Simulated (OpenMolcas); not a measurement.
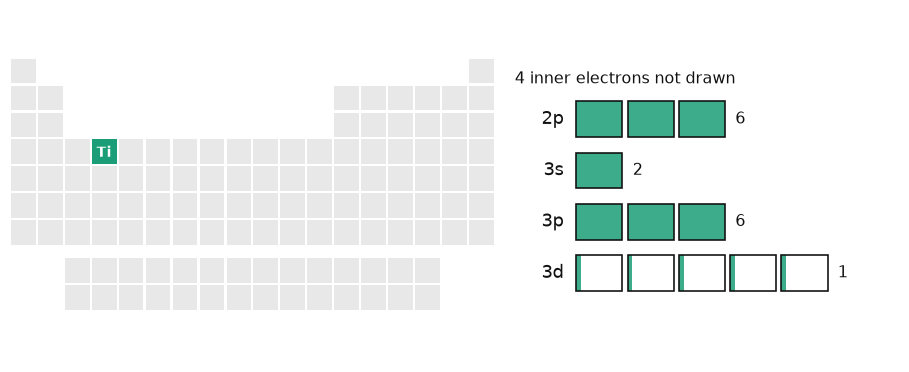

Left, the place of titanium in the periodic table; right, the outer shells of the leading configuration of the lowest level: a box for each of the 2l + 1 orbitals, shaded by the share of the shell that is filled, with the electron count at the right.

# Multiconfigurational calculation for Ti³⁺

System: Ti³⁺, among 5 point charges of −0.98 e at 2.07 Å, square pyramid (C4v), axial distortion 1.01, whose field is part of the energies.
Method: state-averaged CASSCF, active space 1 electron in the shell 3d, basis ANO-RCC-VDZP, DKH2 scalar Hamiltonian, spin-orbit coupling by RASSI with atomic mean-field integrals (OpenMolcas).

Input file:
```
&GATEWAY
Coord
1

Ti 0.0 0.0 0.0
Basis=ANO-RCC-VDZP
Group=NoSym
NoMove
AngMom=0.0 0.0 0.0
AMFI
XField
5 Angstrom 0
2.070000 0.000000 0.000000 -0.980000
0.000000 2.070000 0.000000 -0.980000
-2.070000 0.000000 0.000000 -0.980000
0.000000 -2.070000 0.000000 -0.980000
0.000000 0.000000 2.090700 -0.980000
&SEWARD
&RASSCF
FileOrb=start.orb
Symmetry=1
Spin=2
nActEl=1 0 0
Inactive=9
Ras2=5
CIRoot=5 5 1
SDav=5
CIMx=300
Iter=120 100
PrWF=0.3
OrbListing=Nothing
MaxOrb=0
>>> COPY $Project.JobIph JOB001
&RASSI
NrOfJobIphs=1 5
1 2 3 4 5
IphNames
JOB001
EJob
SpinOrbit
DIPRint=1.0
SOCoupling=1000.0
Subsets=2
Property=9
'ANGMOM' 1 'ANGMOM' 2 'ANGMOM' 3 'MLTPL  1' 1 'MLTPL  1' 2 'MLTPL  1' 3
'AMFI' 1 'AMFI' 2 'AMFI' 3
SOProperty=3
'ANGMOM' 1 'ANGMOM' 2 'ANGMOM' 3
```

The file start.orb holds starting orbitals from an earlier step. A driver script formed the levels outside the program, from RASSI's spin-orbit matrix and the active-space energies, averaged over the components of each term or state.

Launched with:
```bash
OMP_NUM_THREADS=1 MOLCAS_MEM=1689 MOLCAS_PROJECT=a pymolcas a.inp > a.log  # once for each step of the input, in one work folder
```

The program's output (extracts):
```
--- SEWARD ---
Basis set label: TI.ANO-RCC...5S4P2D1F.

      Electronic valence basis set:
      ------------------
      Associated Effective Charge  22.000000 au
      Associated Actual Charge     22.000000 au
      Nuclear Model: Point charge

      Shell  nPrim  nBasis  Cartesian Spherical Contaminant
         s      21       5        X
         p      15       4        X
         d      10       2                 X
         f       6       1                 X
                  Relativistic Douglas-Kroll-Hess integrals:
                    - DKH order of Hamiltonian: 2
                    - DKH order of Properties : 0
                  Atomic mean-field integrals
--- RASSCF ---
Wave function specifications:
      -----------------------------

      Number of closed shell electrons          18
      Number of electrons in active shells       1
      Max number of holes in RAS1 space          0
      Max nr of electrons in RAS3 space          0
      Number of inactive orbitals                9
      Number of active orbitals                  5
      Number of secondary orbitals              20
      Spin quantum number                      0.5
      State symmetry                             1
Orbital specifications:
      -----------------------

      Symmetry species                           1
                                                 a
      Frozen orbitals                            0
      Inactive orbitals                          9
      Active orbitals                            5
      RAS1 orbitals                              0
      RAS2 orbitals                              5
      RAS3 orbitals                              0
      Secondary orbitals                        20
      Deleted orbitals                           0
      Number of basis functions                 34
      Number of CSFs                             5
      Number of root(s) required                 5
      Iter CI   SX   CI       RASSCF       Energy    max ROT     max BLB   max BLB  Level Ln srch  Step   QN
          iter iter root      energy       change     param      element    value   shift minimum  type update
 Nr of preliminary CI iterations:   1
        1   1    7    0  -854.75045427    0.00E+00   2.15E-01*   8  21 1 -2.38E-01*  0.30   0.00    SX    NO
        2   1    7    0  -854.83417858   -8.37E-02* -1.81E-02    9  22 1  5.96E-02*  0.41   0.00    SX    NO
        3   1    6    0  -854.83610175   -1.92E-03*  6.90E-03    9  22 1  4.62E-03*  0.40   0.00    SX    NO
        4   1    6    0  -854.83618256   -8.08E-05* -1.25E-03    9  22 1  2.09E-03*  0.40   0.00    SX    NO
        5   1    5    0  -854.83618716   -4.60E-06* -5.33E-04    9  22 1  4.11E-04*  0.40   1.33    QN   YES
        6   1    5    0  -854.83618750   -3.42E-07* -5.12E-05    9  12 1  5.85E-05   0.40   1.02    QN   YES
        7   1    4    0  -854.83618750   -3.32E-09  -2.04E-05    9  12 1  2.32E-05   0.40   1.50    QN   YES
      Convergence after  7 iterations
        8   1    4    0  -854.83618750   -5.36E-10  -2.04E-05    7  13 1 -2.05E-06   0.40   1.50    QN   YES
      Natural orbitals and occupation numbers for root  1
      sym 1:   0.000000  -0.000000  -0.000000   1.000000   0.000000
      Natural orbitals and occupation numbers for root  2
      sym 1:   0.000000   1.000000  -0.000000   0.000000   0.000000
      Natural orbitals and occupation numbers for root  3
      sym 1:   0.000000   0.000000   1.000000   0.000000   0.000000
::    RASSCF root number  1 Total energy:   -854.84410648
::    RASSCF root number  2 Total energy:   -854.84410648
::    RASSCF root number  3 Total energy:   -854.84121299
::    RASSCF root number  4 Total energy:   -854.83261507
::    RASSCF root number  5 Total energy:   -854.81889648
--- RASSI ---
SPIN-FREE ENERGIES:
  (Shifted by EMIN (a.u.) =       -854.8441064842)

 SF State       Relative EMIN(au)   Rel lowest level(eV)    D:o, cm**(-1)      L_eff

     1             0.0000000000        0.0000000000              0.0000         2.0
     2             0.0000000000        0.0000000000              0.0000         2.0
     3             0.0028934947        0.0787360031            635.0487         2.0
     4             0.0114914173        0.3126973956           2522.0746         2.0
     5             0.0252099994        0.6859990299           5532.9553         2.0
     Dipole printing threshold changed to   1.00000000E+00

++ Dipole transition strengths (spin-free states):
   -----------------------------------------------
     for osc. strength at least  1.00000000E+00

  ( Max oscillator strength is only    7.7141294442144705E-007 )
--
Eigenvalues of complex Hamiltonian:
   -----------------------------------
  (Shifted by EMIN (a.u.) =       -854.8441064842)

 SO State       Relative EMIN(au)   Rel lowest level(eV)    D:o, cm**(-1)     J-value

     1            -0.0005518441        0.0000000000              0.0000         1.7
     2            -0.0005518441        0.0000000000              0.0000         1.7
     3             0.0003128023        0.0235282283            189.7680         1.9
     4             0.0003128023        0.0235282283            189.7680         1.9
     5             0.0031007598        0.0993924159            801.6539         2.3
     6             0.0031007598        0.0993924159            801.6539         2.3
     7             0.0114787971        0.3273704259           2640.4206         1.2
     8             0.0114787971        0.3273704259           2640.4206         1.2
     9             0.0252543964        0.7022235792           5663.8151         1.2
    10             0.0252543964        0.7022235792           5663.8151         1.2
Weights of the five most important spin-orbit-free states for each spin-orbit state.

 SO State  Total energy (au)           Spin-free states, spin, and weights
 -------------------------------------------------------------------------------------------------------
    1        -0.000552       2 0.5  0.4716    1 0.5  0.4716    3 0.5  0.0567    5 0.5  0.0000    4 0.5  0.0000
    2        -0.000552       2 0.5  0.4716    1 0.5  0.4716    3 0.5  0.0567    5 0.5  0.0000    4 0.5  0.0000
    3         0.000313       2 0.5  0.4988    1 0.5  0.4988    4 0.5  0.0020    5 0.5  0.0004    3 0.5  0.0000
    4         0.000313       2 0.5  0.4988    1 0.5  0.4988    4 0.5  0.0020    5 0.5  0.0004    3 0.5  0.0000
    5         0.003101       3 0.5  0.9433    2 0.5  0.0284    1 0.5  0.0284    5 0.5  0.0000    4 0.5  0.0000
    6         0.003101       3 0.5  0.9433    2 0.5  0.0284    1 0.5  0.0284    5 0.5  0.0000    4 0.5  0.0000
    7         0.011479       4 0.5  0.9955    5 0.5  0.0024    2 0.5  0.0010    1 0.5  0.0010    3 0.5  0.0000
    8         0.011479       4 0.5  0.9955    5 0.5  0.0024    2 0.5  0.0010    1 0.5  0.0010    3 0.5  0.0000
    9         0.025254       5 0.5  0.9971    4 0.5  0.0025    2 0.5  0.0002    1 0.5  0.0002    3 0.5  0.0000
   10         0.025254       5 0.5  0.9971    4 0.5  0.0025    2 0.5  0.0002    1 0.5  0.0002    3 0.5  0.0000
 -------------------------------------------------------------------------------------------------------
```

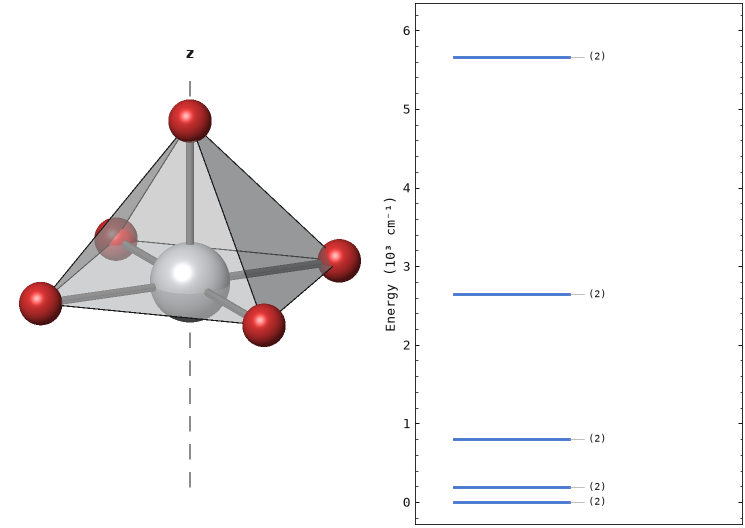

Ti³⁺ (3d) among 5 point charges of −0.98 e at 2.07 Å, arranged as: square pyramid (C4v), axial distortion 1.01, with its levels. Labels give the representation in O, Td, D4 or D3 as the site allows (double group for half-integer spin) where it could be assigned and, in brackets, the degeneracy; spin-free states, where drawn, share the zero of the spin-orbit levels. The ground level is a Kramers doublet, 100 % from states of spin multiplicity 2. Its principal g values are 0.11, 1.01 and 1.01, easy-plane. The next level lies at 190 cm⁻¹.

Summary:

| quantity | value |
| --- | --- |
| outcome | converged |
| energy of the lowest spin-free term | −854.84411 hartree |
| energy of the lowest spin-orbit level | −854.84466 hartree |
| largest spread among components of a term | 0.0 cm⁻¹ |
| hardware | 1 CPU thread, shared host |
| wall time | 2.3 s |

Remarks:

To bear in mind: point charges lack covalency, field too small at true ligand charges.
